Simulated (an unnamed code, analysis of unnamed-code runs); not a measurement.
## H_i (bond centre, by N) (+1) in a 54-atom cell of GaN (F-43m)

How does the lattice of GaN (F-43m) respond to H_i (bond centre, by N) at charge +1, and which states lie at the filling edge? The model is a cell of 54 host atoms with 1 H put in.

Method: plane-wave PAW DFT, PBE; relaxation and single points of a defect supercell at fixed charge in a uniform background, in the unnamed code.

## (1) Starting point

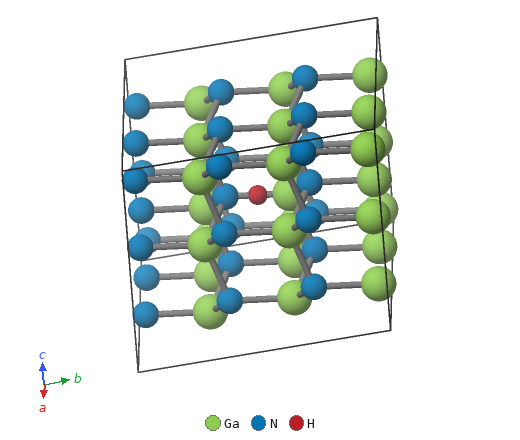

The starting structure, seen slightly off an axis (gallium green, nitrogen blue, hydrogen red).

The cell holds 55 atoms: 27 Ga, 27 N and 1 H. Cell: a = 9.650 Å, b = 9.650 Å, c = 9.650 Å, α = 60.0°, β = 60.0°, γ = 60.0°. It derives from GaN (space group F-43m). Nearest the centre at fractional (0.375, 0.542, 0.375): H55 at 0.00 Å, Ga33 at 0.98 Å, N28 at 0.98 Å, N34 at 2.48 Å, N16 at 2.48 Å, N32 at 2.48 Å, Ga29 at 2.48 Å, Ga45 at 2.48 Å. The cell carries charge +1.

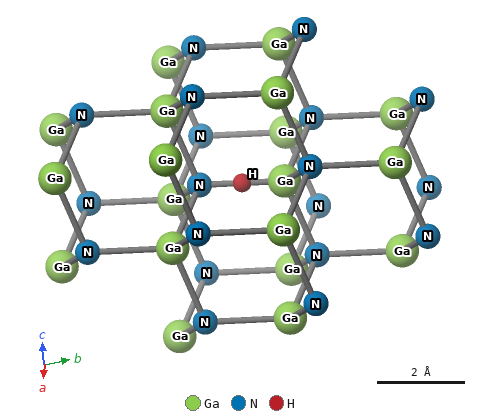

The atoms within 5 Å of the centre.

Coordinates:

```xyz
55
Lattice="0.0000 6.8233 6.8233 6.8233 0.0000 6.8233 6.8233 6.8233 0.0000" Properties=species:S:1:pos:R:3 pbc="T T T"
Ga    0.0000    0.0000    0.0000
N     1.1372    1.1372    1.1372
Ga    2.2744    2.2744    0.0000
N     3.4116    3.4116    1.1372
Ga    4.5488    4.5488    0.0000
N     5.6861    5.6861    1.1372
Ga    2.2744    0.0000    2.2744
N     3.4116    1.1372    3.4116
Ga    4.5488    2.2744    2.2744
N     5.6861    3.4116    3.4116
Ga    6.8233    4.5488    2.2744
N     7.9605    5.6861    3.4116
Ga    4.5488    0.0000    4.5488
N     5.6861    1.1372    5.6861
Ga    6.8233    2.2744    4.5488
N     7.9605    3.4116    5.6861
Ga    9.0977    4.5488    4.5488
N    10.2349    5.6861    5.6861
Ga    0.0000    2.2744    2.2744
N     1.1372    3.4116    3.4116
Ga    2.2744    4.5488    2.2744
N     3.4116    5.6861    3.4116
Ga    4.5488    6.8233    2.2744
N     5.6861    7.9605    3.4116
Ga    2.2744    2.2744    4.5488
N     3.4116    3.4116    5.6861
Ga    4.5488    4.5488    4.5488
N     5.6861    5.6861    5.6861
Ga    6.8233    6.8233    4.5488
N     7.9605    7.9605    5.6861
Ga    4.5488    2.2744    6.8233
N     5.6861    3.4116    7.9605
Ga    6.8233    4.5488    6.8233
N     7.9605    5.6861    7.9605
Ga    9.0977    6.8233    6.8233
N    10.2349    7.9605    7.9605
Ga    0.0000    4.5488    4.5488
N     1.1372    5.6861    5.6861
Ga    2.2744    6.8233    4.5488
N     3.4116    7.9605    5.6861
Ga    4.5488    9.0977    4.5488
N     5.6861   10.2349    5.6861
Ga    2.2744    4.5488    6.8233
N     3.4116    5.6861    7.9605
Ga    4.5488    6.8233    6.8233
N     5.6861    7.9605    7.9605
Ga    6.8233    9.0977    6.8233
N     7.9605   10.2349    7.9605
Ga    4.5488    4.5488    9.0977
N     5.6861    5.6861   10.2349
Ga    6.8233    6.8233    9.0977
N     7.9605    7.9605   10.2349
Ga    9.0977    9.0977    9.0977
N    10.2349   10.2349   10.2349
H     6.2547    5.1174    6.2547
```

The host's dielectric constants go in as inputs: 6.00 for the electrons alone, 10.56 with the ions, computed on the host (DFPT, PBEsol, on the r2SCAN cell), and a cell off the functional's own equilibrium shifts the ionic part.

The cell's shortest repeat is 9.6 Å.

## (2) Geometry, PBE

Random displacements of about 0.05 Å break the site symmetry at the start, so that the relaxation can reach a distorted minimum if there is one. Forces are taken at the zone centre alone. The cell holds 1 electron fewer than the neutral one, with a uniform background that keeps it neutral on the whole.

qp1.relax_smeared/input.yaml

```yaml
crystal:
  lattice:
    - [0.0, 2.27442012, 2.27442012]
    - [2.27442012, 0.0, 2.27442012]
    - [2.27442012, 2.27442012, 0.0]
  atoms:
    - { symbol: Ga, position: [0.0, 0.0, 0.0] }
    - { symbol: "N", position: [0.25, 0.25, 0.25] }
  supercell: [3, 3, 3]
  defects: [{ interstitial: { symbol: H, position: [0.375, 0.541667, 0.375] } }]
total_charge: 1
basis:
  ecutwfc: 420
  xc_grid: 2
hamiltonian:
  xc: pbe
  pseudopotentials: { kind: paw, paw: { folder: soft_1 } }
kpoints:
  mp_grid: { grid: [1, 1, 1] }
scf:
  occupations: { method: fermi_dirac, width: 0.01 }
  max_iter: 80
output:
  forces: true
  charged_corrections: { epsilon: 6.0, static_epsilon: 10.56 }
relax:
  f_tol: 0.01
  max_steps: 80
  random_displacement: { amplitude: 0.05, seed: 4796 }
checkpoint:
  write: "../qp1.relax_smeared.run"
  compress: false
  write_wavefunctions: true
  write_every: 100000
```

Launch:

```bash
dft run input.yaml --threads 4 --pin off --max-ram 7536MiB --backend cpu --events-out ev --progress --plain --runs-dir out
```

Numbers of over 12 decimals in the logs are rounded to 6 here.

The program printed:

```text
[... repeated set-up lines and file paths are left out, and long positions are rounded to six places ...]
Engine: dft, aarch64-unknown-linux-gnu
Pseudopotentials: kind: paw
Pseudopotential: Ga, paw, valence charge 13, recommended cutoff 420 eV (normal), soft_1/Ga.paw
Pseudopotential: N, paw, valence charge 5, recommended cutoff 420 eV (normal), soft_1/N.paw
Pseudopotential: H, paw, valence charge 1, recommended cutoff 420 eV (normal), soft_1/H.paw
Functional definition: PBE
  parameter kappa = 0.804
  parameter beta = 0.066725
  exchange = pbe_x(kappa = kappa, mu = beta*pi^2/3)
  correlation = pbe_c(beta = beta)
Crystal: 55 atoms, lattice volume = 635.339 Å³
Basis set: ecut = 420 eV, 12387 PW (Γ), exchange–correlation on 144×144×144 points (8 copies of the dense FFT grid, shifted against one another)
Bands: 298, of which v1, the nominal top of the filled ones, is band 243 counted from 1 (242 counted from 0)
Symmetry: 1 space group operations
k-points: 1
Non-local potential: Ga, projectors of the file, l = 0: 2, l = 1: 2, l = 2: 3, l = 3: 1
Non-local potential: N, projectors of the file, l = 0: 2, l = 1: 2, l = 2: 1
Non-local potential: H, projectors of the file, l = 0: 2, l = 1: 1
PAW form: soft (Blöchl's): semilocal exchange-correlation on the pseudo side does not see the compensation charge
PAW one-centre angular grid: Ga, 590 points (default); XC on 64 Gauss nodes
PAW one-centre angular grid: N, 110 points (default); XC on 64 Gauss nodes
PAW one-centre angular grid: H, 110 points (default); XC on 64 Gauss nodes
Initial density: superposition of atomic densities (chi_scale 0.1, normalization cell, long waves kept (reshape's long-wave potential 0.02 eV rms))
Initial wavefunctions: pseudopotential atomic-orbital guess
Functional: x = pbe(κ = 0.804, μ = 0.219515), c = pbe(β = 0.066725)
SCF iter   1: F=—  HF=-112565.677624 eV  |F-HF|=—  |Δ(HF+E_count)|=         —  Δρ=1.21e-1  dr2=7.95e1  ethr=3.10e-3  ⟨swp⟩=6.0  Hψ=1032  notcnv=0  defer=29
preconditioner: auto → Resta (q_TF=auto, 2.609 Å⁻¹)  ε∞=4.8  [insulator: Δε(μ)=2.301 eV  Ē_g=16.767 eV  σ=0.010 eV  W_gap=1.00  n_scr=180 (ndim 8)  ℏωp=32.5 eV  f_vac=0.000  D(μ)=0.00/eV (n_scr^D=0)  ε∞_Penn≈4.8]
SCF iter   2: F=—  HF=-112544.911490 eV  |F-HF|=—  |Δ(HF+E_count)|=    2.08e1  Δρ=5.10e-2  dr2=9.39e0  ethr=3.10e-3  ⟨swp⟩=3.0  Hψ=595  notcnv=0  defer=50
SCF iter   3: F=—  HF=-112542.953865 eV  |F-HF|=—  |Δ(HF+E_count)|=    1.96e0  Δρ=1.99e-2  dr2=1.70e0  ethr=1.93e-3  ⟨swp⟩=2.0  Hψ=348  notcnv=0  defer=50
SCF iter   4: F=—  HF=-112542.770714 eV  |F-HF|=—  |Δ(HF+E_count)|=   1.83e-1  Δρ=3.29e-3  dr2=7.02e-2  ethr=3.51e-4  ⟨swp⟩=2.0  Hψ=496  notcnv=0  defer=50
SCF iter   5: F=—  HF=-112542.847015 eV  |F-HF|=—  |Δ(HF+E_count)|=   7.63e-2  Δρ=2.97e-3  dr2=2.60e-2  ethr=1.44e-5  ⟨swp⟩=4.0  Hψ=745  notcnv=0  defer=50
SCF iter   6: F=—  HF=-112542.821008 eV  |F-HF|=—  |Δ(HF+E_count)|=   2.60e-2  Δρ=3.72e-4  dr2=5.00e-4  ethr=5.35e-6  ⟨swp⟩=4.0  Hψ=744  notcnv=0  defer=50
SCF iter   7: F=—  HF=-112542.822958 eV  |F-HF|=—  |Δ(HF+E_count)|=   1.95e-3  Δρ=1.10e-4  dr2=5.76e-5  ethr=1.03e-7  ⟨swp⟩=3.0  Hψ=547  notcnv=0  defer=50
SCF iter   8: F=—  HF=-112542.823088 eV  |F-HF|=—  |Δ(HF+E_count)|=   1.30e-4  Δρ=4.58e-5  dr2=7.94e-6  ethr=1.19e-8  ⟨swp⟩=3.0  Hψ=493  notcnv=0  defer=50
SCF iter   9: F=—  HF=-112542.823084 eV  |F-HF|=—  |Δ(HF+E_count)|=   3.82e-6  Δρ=2.07e-5  dr2=2.23e-6  ethr=5.14e-10  ⟨swp⟩=6.0  Hψ=1196  notcnv=0
SCF iter  10: F=-112542.823084 eV  HF=-112542.823084 eV  |F-HF|=2.36e-7  |Δ(HF+E_count)|=   4.22e-7  Δρ=6.55e-6  dr2=3.51e-7  ethr=4.60e-10  ⟨swp⟩=5.0  Hψ=956  notcnv=0
SCF 1 converged in 10 iterations: F = -112542.823084 eV  dr2 = 3.51e-7
  greatest PAW one-centre occupation: 0.996 electrons in one spin orbital (limit 2), on the Ga atom at site 32 (counted from 0), in its partial waves of l = 2
relax step   1: F+E_penalty+E_count = -112542.82308369 eV  Δ(F+E_penalty+E_count) = +0.000e0 eV  max|allowed force component| = 1.878e1 eV/Å  Δτ_max = 0.0000 Å  (10 SCF iters, dr2 threshold 2.50e-6 eV, accepted)
[... the SCF cycles and remarks between the steps are left out from here to the last step ...]
relax step   2: F+E_penalty+E_count = -112547.86485101 eV  Δ(F+E_penalty+E_count) = -5.042e0 eV  max|allowed force component| = 8.069e0 eV/Å  Δτ_max = 0.1290 Å  (6 SCF iters, dr2 threshold 1.00e-4 eV, accepted)
relax step   3: F+E_penalty+E_count = -112550.10783433 eV  Δ(F+E_penalty+E_count) = -2.243e0 eV  max|allowed force component| = 3.071e0 eV/Å  Δτ_max = 0.1741 Å  (6 SCF iters, dr2 threshold 1.00e-4 eV, accepted)
relax step   4: F+E_penalty+E_count = -112550.90061410 eV  Δ(F+E_penalty+E_count) = -7.928e-1 eV  max|allowed force component| = 9.350e-1 eV/Å  Δτ_max = 0.1813 Å  (6 SCF iters, dr2 threshold 1.00e-4 eV, accepted)
relax step   5: F+E_penalty+E_count = -112550.95177222 eV  Δ(F+E_penalty+E_count) = -5.116e-2 eV  max|allowed force component| = 1.203e-1 eV/Å  Δτ_max = 0.0878 Å  (6 SCF iters, dr2 threshold 8.10e-5 eV, accepted)
relax step   6: F+E_penalty+E_count = -112550.95527055 eV  Δ(F+E_penalty+E_count) = -3.498e-3 eV  max|allowed force component| = 1.513e-2 eV/Å  Δτ_max = 0.0202 Å  (6 SCF iters, dr2 threshold 9.05e-7 eV, accepted)
relax step   7: F+E_penalty+E_count = -112550.95529190 eV  Δ(F+E_penalty+E_count) = -2.135e-5 eV  max|allowed force component| = 1.292e-2 eV/Å  Δτ_max = 0.0023 Å  (6 SCF iters, accepted)
relax step   8: F+E_penalty+E_count = -112550.95530698 eV  Δ(F+E_penalty+E_count) = -1.508e-5 eV  max|allowed force component| = 1.360e-2 eV/Å  Δτ_max = 0.0038 Å  (6 SCF iters, accepted)
relax step   9: F+E_penalty+E_count = -112550.95533841 eV  Δ(F+E_penalty+E_count) = -3.144e-5 eV  max|allowed force component| = 1.408e-2 eV/Å  Δτ_max = 0.0075 Å  (6 SCF iters, dr2 threshold 1.35e-7 eV, accepted)
relax step  10: F+E_penalty+E_count = -112550.95539910 eV  Δ(F+E_penalty+E_count) = -6.068e-5 eV  max|allowed force component| = 2.655e-2 eV/Å  Δτ_max = 0.0140 Å  (6 SCF iters, dr2 threshold 1.98e-7 eV, accepted)
relax step  11: F+E_penalty+E_count = -112550.95550845 eV  Δ(F+E_penalty+E_count) = -1.093e-4 eV  max|allowed force component| = 5.040e-2 eV/Å  Δτ_max = 0.0210 Å  (6 SCF iters, dr2 threshold 7.05e-7 eV, accepted)
relax step  12: F+E_penalty+E_count = -112550.95559466 eV  Δ(F+E_penalty+E_count) = -8.622e-5 eV  max|allowed force component| = 8.707e-3 eV/Å  Δτ_max = 0.0024 Å  (6 SCF iters, dr2 threshold 2.54e-6 eV, accepted)
relax step  13: F+E_penalty+E_count = -112550.95559466 eV  Δ(F+E_penalty+E_count) = -8.440e-10 eV  max|allowed force component| = 8.715e-3 eV/Å  Δτ_max = 0.0000 Å  (6 SCF iters, accepted)
relax step  14: F+E_penalty+E_count = -112550.95561519 eV  Δ(F+E_penalty+E_count) = -2.053e-5 eV  max|allowed force component| = 1.261e-2 eV/Å  Δτ_max = 0.0021 Å  (6 SCF iters, accepted)
relax step  15: F+E_penalty+E_count = -112550.95573143 eV  Δ(F+E_penalty+E_count) = -1.162e-4 eV  max|allowed force component| = 2.944e-2 eV/Å  Δτ_max = 0.0156 Å  (6 SCF iters, dr2 threshold 1.59e-7 eV, accepted)
relax step  16: F+E_penalty+E_count = -112550.95651739 eV  Δ(F+E_penalty+E_count) = -7.860e-4 eV  max|allowed force component| = 2.137e-2 eV/Å  Δτ_max = 0.0507 Å  (6 SCF iters, dr2 threshold 8.67e-7 eV, accepted)
relax step  17: F+E_penalty+E_count = -112550.95783431 eV  Δ(F+E_penalty+E_count) = -1.317e-3 eV  max|allowed force component| = 8.089e-2 eV/Å  Δτ_max = 0.0640 Å  (6 SCF iters, dr2 threshold 2.41e-7 eV, accepted)
relax step  18: F+E_penalty+E_count = -112550.95935999 eV  Δ(F+E_penalty+E_count) = -1.526e-3 eV  max|allowed force component| = 1.318e-1 eV/Å  Δτ_max = 0.0637 Å  (6 SCF iters, dr2 threshold 3.45e-6 eV, accepted)
relax step  19: F+E_penalty+E_count = -112550.96254897 eV  Δ(F+E_penalty+E_count) = -3.189e-3 eV  max|allowed force component| = 6.140e-2 eV/Å  Δτ_max = 0.0914 Å  (6 SCF iters, dr2 threshold 1.74e-5 eV, accepted)
relax step  20: F+E_penalty+E_count = -112550.96626692 eV  Δ(F+E_penalty+E_count) = -3.718e-3 eV  max|allowed force component| = 3.764e-2 eV/Å  Δτ_max = 0.1523 Å  (7 SCF iters, dr2 threshold 8.18e-7 eV, accepted)
relax step  21: F+E_penalty+E_count = -112550.96635699 eV  Δ(F+E_penalty+E_count) = -9.007e-5 eV  max|allowed force component| = 3.050e-2 eV/Å  Δτ_max = 0.0092 Å  (6 SCF iters, dr2 threshold 3.07e-7 eV, accepted)
relax step  22: F+E_penalty+E_count = -112550.96639314 eV  Δ(F+E_penalty+E_count) = -3.615e-5 eV  max|allowed force component| = 2.424e-3 eV/Å  Δτ_max = 0.0021 Å  (6 SCF iters, dr2 threshold 3.50e-7 eV, accepted)
iter 1 solved again at ethr=1.00e-12 eV; its pass at ethr=3.10e-3 eV (dr2=1.42e-9 eV) is discarded
SCF iter   1: F=—  HF=-112550.966358 eV  |F-HF|=—  |Δ(HF+E_count)|=         —  Δρ=4.15e-7  dr2=1.41e-9  ethr=1.00e-12  ⟨swp⟩=2.0  Hψ=1029  notcnv=0  defer=50
iter 2 did not close the SCF: its close was put off for the readings that it lacked (scf_convergence_deferred on its scf_iter line)
SCF iter   2: F=-112550.966393 eV  HF=-112550.966393 eV  |F-HF|=2.33e-10  |Δ(HF+E_count)|=   3.54e-5  Δρ=2.46e-7  dr2=6.43e-10  ethr=1.00e-12  ⟨swp⟩=2.0  Hψ=491  notcnv=0  defer=50
iter 3 did not close the SCF: its close was put off for the readings that it lacked (scf_convergence_deferred on its scf_iter line)
SCF iter   3: F=-112550.966393 eV  HF=-112550.966393 eV  |F-HF|=1.46e-10  |Δ(HF+E_count)|=  5.82e-11  Δρ=1.45e-7  dr2=2.89e-10  ethr=1.00e-12  ⟨swp⟩=1.0  Hψ=248  notcnv=0  defer=50
iter 4 did not close the SCF: its close was put off for the readings that it lacked (scf_convergence_deferred on its scf_iter line)
SCF iter   4: F=-112550.966393 eV  HF=-112550.966393 eV  |F-HF|=0.00e0  |Δ(HF+E_count)|=  5.82e-11  Δρ=6.70e-8  dr2=1.47e-11  ethr=1.00e-12  ⟨swp⟩=1.0  Hψ=248  notcnv=0  defer=50
iter 5 did not close the SCF: its close was put off for the readings that it lacked (scf_convergence_deferred on its scf_iter line)
SCF iter   5: F=-112550.966393 eV  HF=-112550.966393 eV  |F-HF|=1.46e-11  |Δ(HF+E_count)|=  5.82e-11  Δρ=3.84e-8  dr2=3.68e-12  ethr=1.00e-12  ⟨swp⟩=1.0  Hψ=248  notcnv=0  defer=50
SCF iter   6: F=-112550.966393 eV  HF=-112550.966393 eV  |F-HF|=1.31e-10  |Δ(HF+E_count)|=  5.82e-11  Δρ=1.58e-8  dr2=9.88e-13  ethr=1.00e-12  ⟨swp⟩=1.0  Hψ=550  notcnv=0
SCF 23 converged in 6 iterations: F = -112550.966393 eV  dr2 = 9.88e-13
relax step  23: F+E_penalty+E_count = -112550.96639314 eV  Δ(F+E_penalty+E_count) = -7.130e-10 eV  max|allowed force component| = 2.427e-3 eV/Å  Δτ_max = 0.0000 Å  (6 SCF iters, accepted)
NSCF: frozen V_eff on 1 k-points
the band table was solved once a step of the walk had ended and its energy, with any forces and stress, was formed, with the checks that follow a solve (1149 applications of the Hamiltonian). They found nothing against the state; [...]
SCF converged after 6 iterations
Free energy (F): -112550.966393 eV
Harris-Foulkes:  -112550.966393 eV  (|F-HF|=1.31e-10)
Internal energy: -112550.966393 eV  (E = F + TS)
E sigma→0 (E₀):  -112550.966393 eV
Fermi energy:    10.126069 eV
--- Per-component energies (eV) ---
  E_band       = -304.107928
  E_kinetic    = 6506.619398
  E_local      = -38944.618162  (includes V_loc(G=0)·N_el)
  E_nonlocal   = -1473.577789
  E_hartree    = 24467.201179
  E_xc         = -3290.921621
  E_vxc        = -3520.348922  (∫ρ·V_xc dr)
  E_paw        = -57382.342121  (= ΣΔE_a)
  E_vpaw       = -11806.603887  (= ΣTr[D̂ρ^β])
  E_aug_tail   = 0.019201  (compensation charges beyond the density's cutoff)
  E_ewald      = -42433.346477
  E_smearing   = -0.000000  (= −TS)
  E_closure    = 0.000000  (closes the sum)
  E_deformation_potential = 17.538185  (in the stress; not in F)
  Σ components = -112550.966393   (vs F -112550.966393, Δ=0.00e0)
--- Forces (eV/Å), atoms counted from 1 ---
  atom   1  Ga    -0.00018679    -0.00038644     0.00028037
  atom   2  N     -0.00038077     0.00052052    -0.00027895
  [... 13 atoms left out ...]
  atom  16  N     -0.00082545     0.00082598     0.00123620
  [... 10 atoms left out ...]
  atom  27  Ga     0.00052993     0.00060573     0.00051086
  atom  28  N     -0.00170127     0.00162320     0.00242666
  atom  29  Ga    -0.00057616    -0.00050413     0.00049298
  [... 2 atoms left out ...]
  atom  32  N      0.00116888     0.00149661    -0.00154874
  atom  33  Ga    -0.00015969     0.00014552    -0.00070087
  atom  34  N     -0.00150609    -0.00115842    -0.00155441
  atom  35  Ga     0.00039416     0.00062962    -0.00066654
  [... 9 atoms left out ...]
  atom  45  Ga     0.00193837    -0.00193900    -0.00129863
  [... 9 atoms left out ...]
  atom  55  H      0.00194272    -0.00195496     0.00078223
  max |Σ_I F_I| component: 5.79e-7 eV/Å
--- Charged-cell corrections in eV (Makov–Payne, q = +1.000 e, ε = 10.560) ---
  F (periodic)     = -112550.966393  (uncorrected; the corrections below are reported, never added to it)
  E_corr1          = +0.229067  (monopole, q²α_M/2εL)
  F Makov-Payne    = -112550.737326  (F + E_corr1; no measured alignment; for a localised charge, not one spread in a band: unchecked)
  no potential alignment in this run, which stands beside a crystal: run the host's input off dft write-host-input, and read the two finished runs by dft place-levels (neither reads a slab, a wire or a sheet, whose cell leaves a vacuum)
--- Band table (eV) ---
  k-point 0: bands = ["-6.9437", "-6.3488", "-5.9980", "-5.9750", [... 290 left out ...] "17.9484", "17.9614", "18.9197", "19.1805"]
--- Relaxed structure (23 steps of the walk, 23 accepted, 0 SCFs on fresh bases) ---
  F+E_penalty+E_count = -112550.96639314 eV   max|allowed force component| = 2.427e-3 eV/Å
  atoms:
    - { symbol: Ga, position: [0.001124, 0.001958, -0.000978] }
    - { symbol: N, position: [0.083359, 0.086444, 0.082851] }
    [... 13 atoms left out ...]
    - { symbol: N, position: [0.086624, 0.753813, 0.414131] }
    [... 10 atoms left out ...]
    - { symbol: Ga, position: [0.332647, 0.322819, 0.331615] }
    - { symbol: N, position: [0.417138, 0.386884, 0.432340] }
    - { symbol: Ga, position: [0.332647, 0.322819, 0.681619] }
    [... 2 atoms left out ...]
    - { symbol: N, position: [0.419936, 0.755039, 0.077420] }
    - { symbol: Ga, position: [0.322110, 0.727853, 0.309368] }
    - { symbol: N, position: [0.419936, 0.755039, 0.416305] }
    - { symbol: Ga, position: [0.334143, 0.666526, 0.668296] }
    [... 9 atoms left out ...]
    - { symbol: Ga, position: [0.669053, 0.336186, 0.331731] }
    [... 9 atoms left out ...]
    - { symbol: H, position: [0.324610, 0.502710, 0.420692] }
```

Elapsed: 3.1 min, on 4 threads of Arm Neoverse V1, shared host; peak memory 1 GiB; 8 min of CPU time.

[end of part 1 of 2]

[Logs are printed without paths, hosts, clocks, repeated set-up lines and the standing remarks that a program may print on its own settings, such as how far it seeks lower states.]

[Hosts, paths, dates, database ids (printed as entryN), source tags and the programs' standing remarks are cut or masked in the printed files.]

[A defect's name tells the site on which it was built; relaxed atoms can leave that site.]

[For some hosts the program warned that the k-mesh of the response run may be too coarse for force constants and the static dielectric constant; such warnings are not shown here.]
